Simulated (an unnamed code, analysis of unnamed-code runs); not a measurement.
# The substitutional impurity In_Mg in MgO (Fm-3m) at charge −1, part 2 of 2

Wanted: the geometry of In_Mg at charge −1 in MgO (Fm-3m), and the states that it brings. We take a cell of 64 host atoms with 1 Mg taken out and 1 In put in.

unnamed code; plane-wave PAW DFT, PBEsol; relaxation and single points of a defect supercell at fixed charge in a uniform background.

So far: The structure; Relaxation, PBEsol.

### 3. Single point on the relaxed structure

Level of this step: plane-wave PAW DFT, PBEsol; single point of a charged defect supercell on the structure relaxed with PBEsol (unnamed code).

This run also reports how far each state near the gap is spread.

qm1.point/input.yaml

```yaml
crystal:
  checkpoint: "../qm1.relax_smeared.run"
  host: checkpoint
total_charge: -1
basis:
  ecutwfc: 420
  xc_grid: 2
hamiltonian:
  xc: pbesol
kpoints:
  mp_grid: { grid: [1, 1, 1] }
scf:
  occupations: { method: fermi_dirac, width: 0.01 }
  max_iter: 100
output:
  forces: true
  eigenvalues: true
  charged_corrections:
    epsilon: 3.25
    static_epsilon: 10.37
    defect_position: [0.5, 0.5, 0.5]
  eigenstates: { localisation: true }
  populations: true
  band_densities: [{ bands: [v1, v1] }, { bands: [c1, c1] }]
  write_density: true
  write_potential: true
  volumetric_format: npy
  elf: true
checkpoint:
  read: "../qm1.relax_smeared.run"
  write: "../qm1.point.run"
  compress: false
  write_wavefunctions: false
  write_every: 100000
```

The run is started by

```sh
$ dft run input.yaml --threads 4 --pin off --max-ram 14131MiB --backend cpu --events-out ev --progress --plain --runs-dir out
```

Numbers of over 12 decimals in the logs are rounded to 6 here.

Output:

```text
[...]
Warning: the atoms were moved onto the symmetric positions of the space group found under crystal.symmetry.tolerance 1.0e-5 (fractional; [...]
Warning: checkpoint.read: the run can stay near the saved state's solution: 40 site(s) moved relative to the saved geometry (max |Δs| = 3.530e-6 fractional); [...]
crystal.checkpoint: the structure is that of <dir>, a `relax` run, at its step 6: its result, under pbesol at a charge of -1 e; 64 atoms read, 0 with a starting moment; crystal.structure_sha256 for this input is
[...]
Crystal: 64 atoms, lattice volume = 598.823 Å³
Basis set: ecut = 420 eV, 11753 PW (Γ), exchange–correlation on 120×120×120 points (8 copies of the dense FFT grid, shifted against one another)
Bands: 322, of which v1, the nominal top of the filled ones, is band 258 counted from 1 (257 counted from 0)
Symmetry: 48 space group operations
[...]
k-points: 1
[...]
SCF iter   6: F=-82823.056396 eV  HF=-82823.056396 eV  |F-HF|=4.63e-9  |Δ(HF+E_count)|=   3.06e-9  Δρ=2.11e-6  dr2=8.97e-9  ethr=2.33e-12  ⟨swp⟩=5.0  Hψ=1391  notcnv=0
SCF 1 converged in 6 iterations: F = -82823.056396 eV  dr2 = 8.97e-9
[...]
SCF converged after 6 iterations
Free energy (F): -82823.056396 eV
[...]
Internal energy: -82823.056396 eV  (E = F + TS)
E sigma→0 (E₀):  -82823.056396 eV
Fermi energy:    13.068535 eV
[...]
--- Forces (eV/Å), atoms counted from 1 ---
  atom   1  Mg     0.00000000     0.00000000     0.00000000
  atom   2  Mg    -0.00000000     0.00057114     0.00057114
  [... 28 atoms left out ...]
  atom  31  O      0.00109105    -0.00000000     0.00000000
  [... 14 atoms left out ...]
  atom  46  O      0.00000000     0.00109105     0.00000000
  [... 6 atoms left out ...]
  atom  53  O      0.00000000     0.00000000     0.00109105
  [... 3 atoms left out ...]
  atom  57  In     0.00000000    -0.00000000    -0.00000000
  atom  58  Mg     0.00000000    -0.00107874    -0.00107874
  atom  59  Mg    -0.00107874    -0.00000000    -0.00107874
  atom  60  Mg    -0.00107874    -0.00107874     0.00000000
  atom  61  O      0.00000000     0.00000000    -0.00109105
  atom  62  O      0.00000000    -0.00109105     0.00000000
  atom  63  O     -0.00109105     0.00000000     0.00000000
  [... 1 atom left out ...]
  max |Σ_I F_I| component: 1.30e-18 eV/Å
--- Charged-cell corrections in eV (Makov–Payne, q = -1.000 e, ε = 3.250 of the electrons, 10.370 with the ions) ---
[...]
E_corr1          = +0.745722  (monopole, q²α_M/2εL)
  F Makov-Payne    = n/a  (the rows are of the electrons' constant alone; dft place-levels tells what screens the charge)
[...]
--- Band table (eV) ---
[...]
--- Löwdin populations: 64 sites ---
  site symbol       q [e]
     0     Mg      8.4886
     1     Mg      8.4871
  [... 28 atoms left out ...]
    30      O      7.2544
  [... 14 atoms left out ...]
    45      O      7.2544
  [... 6 atoms left out ...]
    52      O      7.2544
  [... 3 atoms left out ...]
    56     In     12.6616
    57     Mg      8.4785
    58     Mg      8.4785
    59     Mg      8.4785
    60      O      7.2544
    61      O      7.2544
    62      O      7.2544
  [... 1 atom left out ...]
  spilling = 0.009131 (of n_electrons = 516.000000)
--- Band densities, each state counted as filled ---
  window                                       electrons  max residual (eV)  cut levels
  bands: [v1, v1]                               2.000000             1.4e-9           0
  bands: [c1, c1]                               2.000000             1.0e-6           0
```

Elapsed: 7.5 s, on 4 threads of Arm Neoverse V1, shared host; peak memory 0.89 GiB.

States next to the filling edge at the first k-point, on the run's own zero (eigenstates.tsv). The participation number counts the atoms that a state is spread over, of 64; bands count from 0.

| spin | band | energy (eV) | occupation | participation | largest share on | share |
| --- | --- | --- | --- | --- | --- | --- |
| both | 252 | 7.794 | 2.00 | 11.0 | O46 | 0.16 |
| both | 253 | 7.794 | 2.00 | 11.0 | O31 | 0.18 |
| both | 254 | 8.254 | 2.00 | 34.5 | O6 | 0.04 |
| both | 255 | 8.254 | 2.00 | 34.7 | O5 | 0.04 |
| both | 256 | 8.254 | 2.00 | 34.6 | O7 | 0.04 |
| both | 257 | 12.169 | 2.00 | 19.2 | In57 | 0.17 |
| both | 258 | 13.968 | 0.00 | 22.5 | In57 | 0.17 |
| both | 259 | 15.286 | 0.00 | 20.9 | In57 | 0.13 |
| both | 260 | 15.286 | 0.00 | 21.0 | In57 | 0.13 |
| both | 261 | 15.286 | 0.00 | 21.1 | In57 | 0.13 |
| both | 262 | 15.902 | 0.00 | 50.1 | O8 | 0.03 |

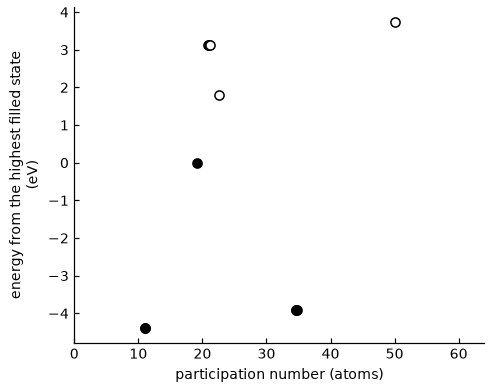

States next to the filling edge at the first k-point: energy against spread. Filled marks are occupied, open marks empty.

Under PBEsol at the zone centre alone, the highest filled state is spread over 19 of 64 atoms, and the lowest empty one, 1.80 eV above it, is spread over 23 of 64 atoms.

Valence electrons by atom (Löwdin), nearest atoms first, with the excess over far atoms of the same element, which can also hold differences between inequivalent host sites (the log counts sites from 0):

| atom | distance from the centre (Å) | electrons | excess |
| --- | --- | --- | --- |
| In57 | 0.00 | 12.662 | - |
| O63 | 2.25 | 7.254 | -0.133 |
| O61 | 2.25 | 7.254 | -0.133 |
| O62 | 2.25 | 7.254 | -0.133 |
| O46 | 2.26 | 7.254 | -0.133 |
| O53 | 2.26 | 7.254 | -0.133 |
| O31 | 2.26 | 7.254 | -0.133 |
| Mg59 | 3.01 | 8.479 | -0.009 |

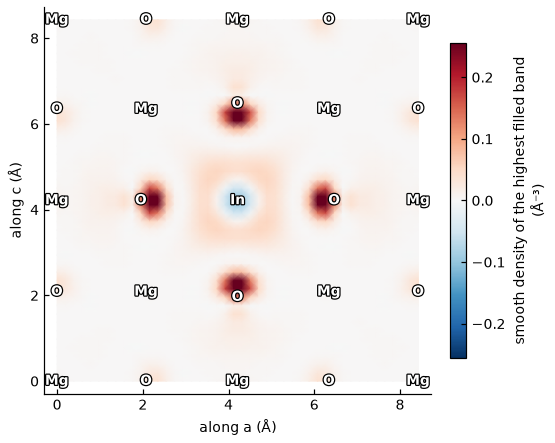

Smooth density of the highest filled band in the ac plane at fractional y = 0.500, through the centre, with atoms of Mg and O and In within 0.45 Å of it.

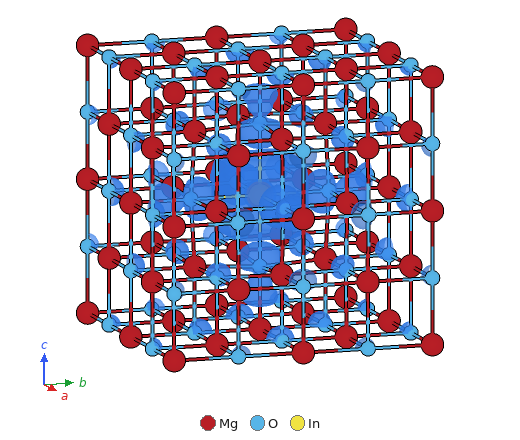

Surfaces of smooth density of the highest filled band = ±0.011 Å⁻³, which hold about 50 % of the integral of its size. The two colours are the two signs.

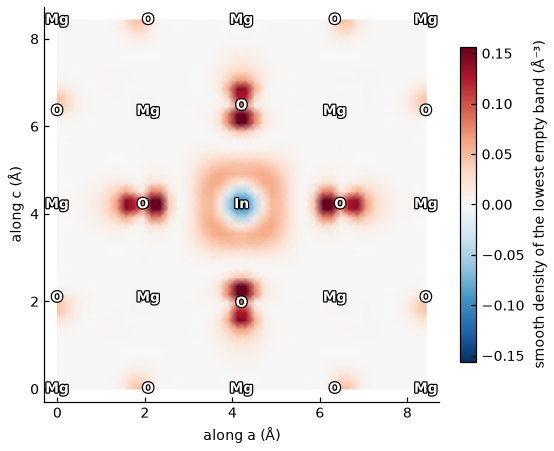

Smooth density of the lowest empty band in the ac plane at fractional y = 0.500, through the centre, with atoms of Mg and O and In within 0.45 Å of it.

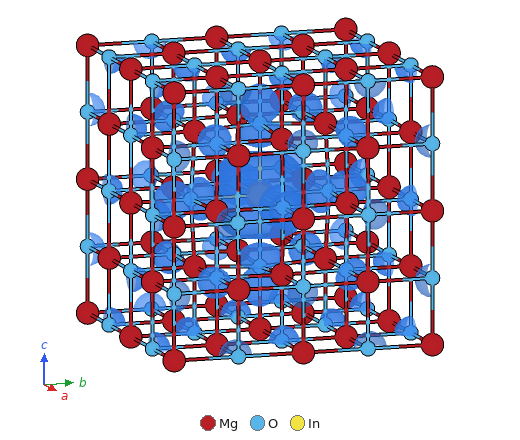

Surfaces of smooth density of the lowest empty band = ±0.0074 Å⁻³, which hold about 50 % of the integral of its size. The two colours are the two signs.

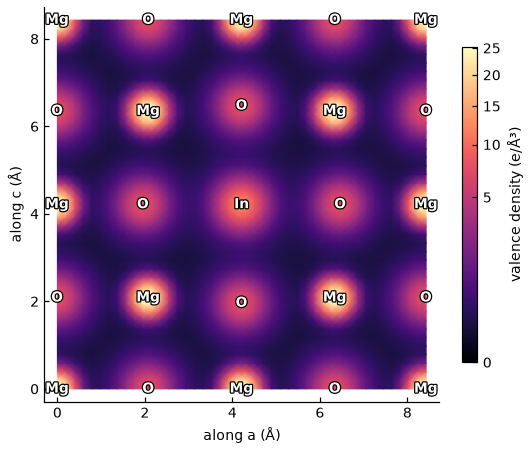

Valence density in the ac plane at fractional y = 0.500, through the centre, with atoms of Mg and O and In within 0.45 Å of it. It is the smooth field of the valence electrons, not physical close to the nuclei. The colour scale is stretched toward low values.

From the caveats of place-levels on the PBEsol run of this state at the zone centre alone, each cut to its opening words:

- charge −1: it parts from the run at its places by a charge that spreads by about 1.8 Å along one vector (1.5 Å or more is wide), by the spins about the atoms, where the [...]
- charge −1: its only k-point is the zone centre, where a defect's energies can be off by tenths of an eV or more
- charge −1: its alignment with the host at atomic sites is doubtful: the mean over the far sites moves by -0.0677 eV from their farther parts to their nearer, more than [...]

### 4. What came out

```yaml
charge: −1
total_moment: none, the run has no spin polarisation
energy_gained_in_the_first_finished_relaxation_of_this_state_as_set_up: 1.64 eV, from the randomly displaced start
largest_displacement_from_the_ideal_sites: 0.15 Å
neighbours_of_in57: O 2.25, O 2.25, O 2.25, O 2.25, O 2.25, O 2.25 Å
move_of_in57_off_its_site: 0.00 Å
highest_filled_state_at_the_first_k_point: spread over 19 of 64 atoms
lowest_empty_state_at_the_first_k_point: 1.80 eV above it, spread over 23 of 64 atoms
```

**Reading.** At charge −1 the cell relaxes by 1.64 eV from its start (a figure that depends in part on that start) in its first finished relaxation; after the last one (PBEsol) atoms stand up to 0.15 Å from the ideal sites; at the first k-point the highest filled state is spread over 19 of 64 atoms and the lowest empty one lies 1.80 eV above it. place-levels (PBEsol) holds charge −1 at 0 μB, and puts (0/−1) at 4.12 eV above the valence top, with a gap of 4.61 eV. The energy fell by 1.636 eV from the randomly displaced start; against the sites as typed, O46 ends farthest off, by 0.15 Å, once the mean shift is taken out. Against a neutral run at the same places, place-levels reads the difference in charge as wide (1.79 Å where it is widest against the cell, wide from 1.46 Å); the carrier so read can be that of either run. Keep in mind: sampling at the zone centre alone can move energies of charged and open-shell states by tenths of an eV or more in cells of this size; the images are only 8.4 Å apart; PBEsol makes the gap too small and tends to spread out bound carriers; spin–orbit coupling, which can matter with heavy atoms, is left out.

[Logs are printed without paths, hosts, clocks, repeated set-up lines and the standing remarks that a program may print on its own settings, such as how far it seeks lower states.]

[Hosts, paths, dates, database ids (printed as entryN), source tags and the programs' standing remarks are cut or masked in the printed files.]

[A defect's name tells the site on which it was built; relaxed atoms can leave that site.]

[For some hosts the program warned that the k-mesh of the response run may be too coarse for force constants and the static dielectric constant; such warnings are not shown here.]
